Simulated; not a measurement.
System: Zr₂AlSi, space group Amm2 (No. 38).

Structure:
```
Zr Si Al
1.0
     3.84949    0.00000    0.00000
     0.00000    1.92723    5.09051
     0.00000   -1.92723    5.09051
Zr Si Al
2 1 1
Direct
  0.50000 0.85629 0.85629
  0.00000 0.14342 0.14342
  0.50000 0.57973 0.57973
  0.00000 0.42056 0.42056
```

Computed with an electronic-structure code: all-electron LAPW DFT, no spin polarisation; energies at scaled volumes of the given cell, shape and fractions fixed, counted from the fit's minimum, third-order Birch-Murnaghan fit. Level: PBEsol.

```
         setting                                   value
          k mesh                                   7×7×7
     occupations                             Fermi–Dirac
  smearing width                                 0.05 eV
      potentials  all electron LAPW, scalar relativistic
program settings               basis error eV/atom 0.001
```

Predict the energy and pressure against volume. The volume takes the values 17.75, 18.13, 18.51, 18.88, 19.26, 19.64, 20.02 Å³/atom.

A third-order Birch–Murnaghan fit gives V0 = 18.38 Å³/atom, B0 = 132 GPa and B′ = 4.1. The energy is 9.51 meV/atom at volume 17.75 Å³/atom and 51.58 meV/atom at 20.02 Å³/atom; the lowest computed point is at volume 18.51 Å³/atom (0.33 meV/atom). The pressure falls from 4.96 GPa at volume 17.75 Å³/atom to −9.42 GPa at 20.02 Å³/atom, and changes sign near 18.39 Å³/atom.

| volume (Å³/atom) | energy (meV/atom) | pressure (GPa) |
| --- | --- | --- |
| 17.75 | 9.51 | 4.96 |
| 18.13 | 1.50 | 1.90 |
| 18.51 | 0.33 | −0.86 |
| 18.88 | 5.33 | −3.34 |
| 19.26 | 15.90 | −5.58 |
| 19.64 | 31.48 | −7.60 |
| 20.02 | 51.58 | −9.42 |

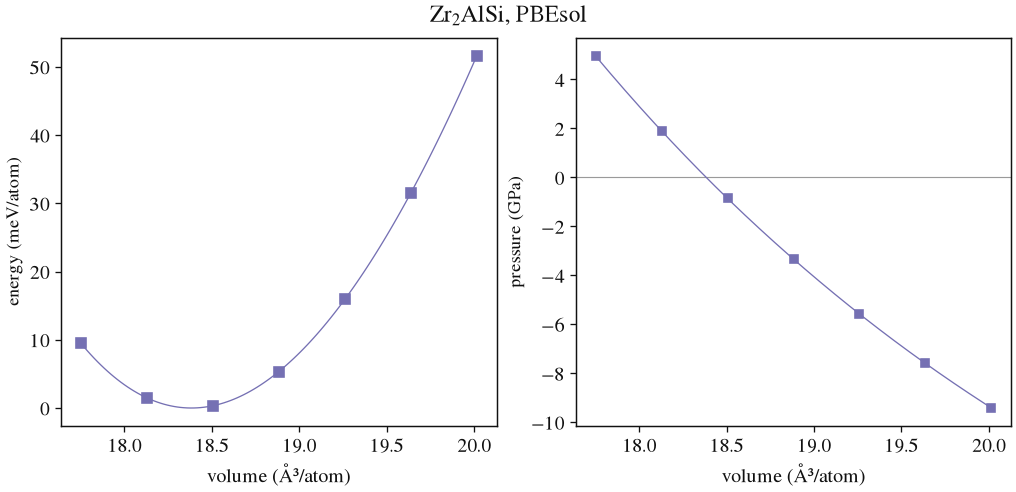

Caveats: shape and atomic fractions are frozen while scaling, which makes layered, chain and framework solids too stiff.

Timing: the PBEsol equation of state behind this (4 atoms in its input) needed 4.3 min (wall time) on 2 threads of Arm Neoverse V2. The host was shared, and the program was a development build.
